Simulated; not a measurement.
# Single-point calculation of Eu3TaO6 (part 1 of 3)

Eu3TaO6 (Fm-3m, 10 atoms in the cell), computed with DFT LDA+U, scalar-relativistic, plane waves, PAW, Ueff = 3 eV on Eu atom 1 f; Ueff = 3 eV on Eu atom 2 f; Ueff = 3 eV on Eu atom 3 f; Ueff = 3 eV on Ta atom 4 d, spin-polarised.

The structure derives from an entry of the Crystallography Open Database. It belongs to a series of runs on one base structure; here: random orbitals: pairs, high filling. Figures and captions count atoms from 1; the log counts them from 0 in places.

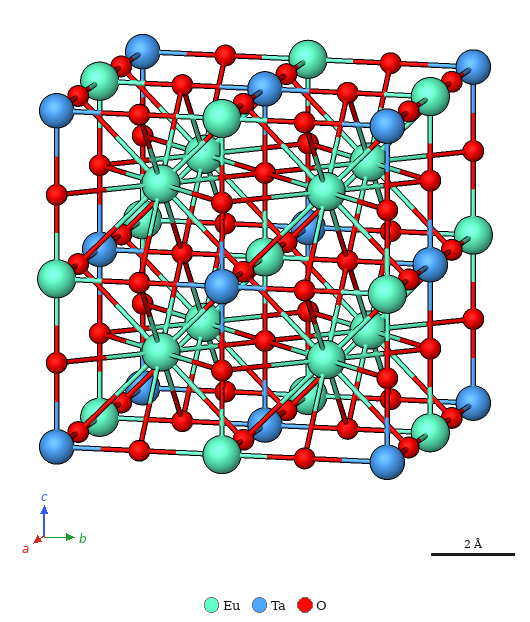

Fig. 1: The input geometry (ball-and-stick view of the cell 4 times as large as that of the calculation, set on its symmetry axes, seen slightly off an axis). An atom can appear more than once, as a periodic image.

## Input
```yaml
crystal:
  lattice:
    - [0.0, 4.15450037, 4.15450037]
    - [4.15450037, 0.0, 4.15450037]
    - [4.15450037, 4.15450037, 0.0]
  atoms:
    - { symbol: Eu, position: [0.5, 0.5, 0.5], spin: 6.0 }
    - { symbol: Eu, position: [0.25, 0.25, 0.25], spin: 6.0 }
    - { symbol: Eu, position: [0.75, 0.75, 0.75], spin: -6.0 }
    - { symbol: Ta, position: [0.0, 0.0, 0.0], spin: -2.0 }
    - { symbol: O, position: [0.75, 0.25, 0.25] }
    - { symbol: O, position: [0.25, 0.75, 0.25] }
    - { symbol: O, position: [0.25, 0.75, 0.75] }
    - { symbol: O, position: [0.75, 0.25, 0.75] }
    - { symbol: O, position: [0.25, 0.25, 0.75] }
    - { symbol: O, position: [0.75, 0.75, 0.25] }
basis:
  ecutwfc: 420
  ecutrho_ratio: 4
kpoints:
  mp_grid: { grid: [4, 4, 4] }
hamiltonian:
  xc: lda
  hubbard:
    sites:
      - { site: 0, l: f, u_eff: 3.0, starting_ns: [{ spin: up, occupation_matrix: s0up }, { spin: down, occupation_matrix: s0down }] }
      - { site: 1, l: f, u_eff: 3.0, starting_ns: [{ spin: up, occupation_matrix: s1up }, { spin: down, occupation_matrix: s1down }] }
      - { site: 2, l: f, u_eff: 3.0, starting_ns: [{ spin: up, occupation_matrix: s2up }, { spin: down, occupation_matrix: s2down }] }
      - { site: 3, l: d, u_eff: 3.0, starting_ns: [{ spin: up, occupation_matrix: s3up }, { spin: down, occupation_matrix: s3down }] }
    occupation_matrices:
      s0up:
        matrix:
          - [0.97, 0.0, 0.0, 0.0, 0.0, 0.0, 0.0]
          - [0.0, 0.97, 0.0, 0.0, 0.0, 0.0, 0.0]
          - [0.0, 0.0, 0.25587, 0.41042, 0.0, 0.0, 0.0]
          - [0.0, 0.0, 0.41042, 0.73413, 0.0, 0.0, 0.0]
          - [0.0, 0.0, 0.0, 0.0, 0.97, 0.0, 0.0]
          - [0.0, 0.0, 0.0, 0.0, 0.0, 0.97, 0.0]
          - [0.0, 0.0, 0.0, 0.0, 0.0, 0.0, 0.97]
      s0down:
        matrix:
          - [0.02, 0.0, 0.0, 0.0, 0.0, 0.0, 0.0]
          - [0.0, 0.02, 0.0, 0.0, 0.0, 0.0, 0.0]
          - [0.0, 0.0, 0.02, 0.0, 0.0, 0.0, 0.0]
          - [0.0, 0.0, 0.0, 0.02, 0.0, 0.0, 0.0]
          - [0.0, 0.0, 0.0, 0.0, 0.02, 0.0, 0.0]
          - [0.0, 0.0, 0.0, 0.0, 0.0, 0.02, 0.0]
          - [0.0, 0.0, 0.0, 0.0, 0.0, 0.0, 0.02]
      s1up:
        matrix:
          - [0.97, 0.0, 0.0, 0.0, 0.0, 0.0, 0.0]
          - [0.0, 0.97, 0.0, 0.0, 0.0, 0.0, 0.0]
          - [0.0, 0.0, 0.97, 0.0, 0.0, 0.0, 0.0]
          - [0.0, 0.0, 0.0, 0.97, 0.0, 0.0, 0.0]
          - [0.0, 0.0, 0.0, 0.0, 0.97, 0.0, 0.0]
          - [0.0, 0.0, 0.0, 0.0, 0.0, 0.73413, 0.41042]
          - [0.0, 0.0, 0.0, 0.0, 0.0, 0.41042, 0.25587]
      s1down:
        matrix:
          - [0.02, 0.0, 0.0, 0.0, 0.0, 0.0, 0.0]
          - [0.0, 0.02, 0.0, 0.0, 0.0, 0.0, 0.0]
          - [0.0, 0.0, 0.02, 0.0, 0.0, 0.0, 0.0]
          - [0.0, 0.0, 0.0, 0.02, 0.0, 0.0, 0.0]
          - [0.0, 0.0, 0.0, 0.0, 0.02, 0.0, 0.0]
          - [0.0, 0.0, 0.0, 0.0, 0.0, 0.02, 0.0]
          - [0.0, 0.0, 0.0, 0.0, 0.0, 0.0, 0.02]
      s2up:
        matrix:
          - [0.02, 0.0, 0.0, 0.0, 0.0, 0.0, 0.0]
          - [0.0, 0.02, 0.0, 0.0, 0.0, 0.0, 0.0]
          - [0.0, 0.0, 0.02, 0.0, 0.0, 0.0, 0.0]
          - [0.0, 0.0, 0.0, 0.02, 0.0, 0.0, 0.0]
          - [0.0, 0.0, 0.0, 0.0, 0.02, 0.0, 0.0]
          - [0.0, 0.0, 0.0, 0.0, 0.0, 0.02, 0.0]
          - [0.0, 0.0, 0.0, 0.0, 0.0, 0.0, 0.02]
      s2down:
        matrix:
          - [0.97, 0.0, 0.0, 0.0, 0.0, 0.0, 0.0]
          - [0.0, 0.97, 0.0, 0.0, 0.0, 0.0, 0.0]
          - [0.0, 0.0, 0.97, 0.0, 0.0, 0.0, 0.0]
          - [0.0, 0.0, 0.0, 0.97, 0.0, 0.0, 0.0]
          - [0.0, 0.0, 0.0, 0.0, 0.73413, 0.0, -0.41042]
          - [0.0, 0.0, 0.0, 0.0, 0.0, 0.97, 0.0]
          - [0.0, 0.0, 0.0, 0.0, -0.41042, 0.0, 0.25587]
      s3up:
        matrix:
          - [0.02, 0.0, 0.0, 0.0, 0.0]
          - [0.0, 0.02, 0.0, 0.0, 0.0]
          - [0.0, 0.0, 0.02, 0.0, 0.0]
          - [0.0, 0.0, 0.0, 0.02, 0.0]
          - [0.0, 0.0, 0.0, 0.0, 0.02]
      s3down:
        matrix:
          - [0.495, 0.0, 0.0, 0.0, -0.475]
          - [0.0, 0.495, 0.0, 0.475, 0.0]
          - [0.0, 0.0, 0.02, 0.0, 0.0]
          - [0.0, 0.475, 0.0, 0.495, 0.0]
          - [-0.475, 0.0, 0.0, 0.0, 0.495]
    ns_hold: { iters: 12 }
scf:
  occupations: { method: gaussian, width: 0.05 }
  lower_state_search: "off"
  max_iter: 150
output:
  forces: true
  stress: true
  eigenvalues: true
  populations: true
  hubbard:
    sites:
      - { site: 0, l: f }
      - { site: 1, l: f }
      - { site: 2, l: f }
      - { site: 3, l: d }
magnetization:
  spin_polarized: true
```

Launch command:
```bash
dft run input.yaml --threads 8 --pin off --max-ram 12288MiB --backend cpu --events-out ev --progress --plain --runs-dir out
```

## Log
```
Warning: crystal.symmetry: narrowed to the stabiliser of the occupation matrices — unitary ops 24 → 1; lowered by the specified shells (site 0, l: f), (site 1, l: f), (site 2, l: f), (site 3, l: d); largest admitted image defect 4.4e-16, smallest excluded 6.7e-1 — at a splitting's scale: the group the occupation matrices' own texture admits
Eu: projections on atomic orbitals take those of the free atom [Kr 4d10] 4f7 5s2 5p6 5d0 6s2, of charge +0.00 (hamiltonian.pseudopotentials.projection_atoms); the dataset's partial waves leave at most 1.0e-3 of an orbital's norm unspanned inside its sphere
Ta: projections on atomic orbitals take those of the free atom [Kr 4d10 4f14] 5s2 5p6 5d3 6s2, of charge +0.00 (hamiltonian.pseudopotentials.projection_atoms); the dataset's partial waves leave at most 6.0e-5 of an orbital's norm unspanned inside its sphere
O: projections on atomic orbitals take those of the free atom [He] 2s2 2p4, of charge +0.00 (hamiltonian.pseudopotentials.projection_atoms); the dataset's partial waves leave at most 1.9e-8 of an orbital's norm unspanned inside its sphere
Engine: dft, x86_64-unknown-linux-gnu
Pseudopotentials: kind: paw
Pseudopotential: Eu, paw, valence charge 17, recommended cutoff 420 eV (normal), Eu.paw
Pseudopotential: Ta, paw, valence charge 13, recommended cutoff 420 eV (normal), Ta.paw
Pseudopotential: O, paw, valence charge 6, recommended cutoff 420 eV (normal), O.paw
Functional definition: SPW92
  exchange = slater_x
  correlation = pw_c
Crystal: 10 atoms, lattice volume = 143.412 Å³
Basis set: ecut = 420 eV, 2741 PW (Γ)
Bands: 72, of which v1, the nominal top of the filled ones, is band 50 counted from 1 (49 counted from 0)
Symmetry: 1 space group operations
k-points: 36 of 64 (time reversal used)
Non-local potential: Eu, projectors of the file, l = 0: 3, l = 1: 2, l = 2: 2, l = 3: 3
Non-local potential: Ta, projectors of the file, l = 0: 3, l = 1: 2, l = 2: 2, l = 3: 1
Non-local potential: O, projectors of the file, l = 0: 2, l = 1: 2, l = 2: 1
PAW form: soft (Blöchl's): semilocal exchange-correlation on the pseudo side does not see the compensation charge
PAW frozen core: Eu, regenerated for the run's functional, and the local potential with it (the file was generated under x = pbe(κ = 0.804, μ = 0.2195149727645171), c = pbe(β = 0.06672455060314922))
PAW frozen core: Ta, regenerated for the run's functional, and the local potential with it (the file was generated under x = pbe(κ = 0.804, μ = 0.2195149727645171), c = pbe(β = 0.06672455060314922))
PAW frozen core: O, regenerated for the run's functional, and the local potential with it (the file was generated under x = pbe(κ = 0.804, μ = 0.2195149727645171), c = pbe(β = 0.06672455060314922))
PAW one-centre angular grid: Eu, 590 points (default); XC on 64 Gauss nodes
PAW one-centre angular grid: Ta, 590 points (default); XC on 64 Gauss nodes
PAW one-centre angular grid: O, 110 points (default); XC on 64 Gauss nodes
Initial density: superposition of atomic densities (chi_scale 0.1, normalization cell, long waves kept (reshape's long-wave potential 0.07 eV rms))
Starting moments: Σ|m| = 20 μB on 4 of 10 sites
Initial wavefunctions: pseudopotential atomic-orbital guess
Functional: x = slater, c = lda
```

Cost: the run behind this (10 atoms in its input) needed 30 s on 8 threads of Intel Xeon Platinum 8488C (Sapphire Rapids), with a peak memory of 1.2 GiB. The host was shared, and the program was a development build.
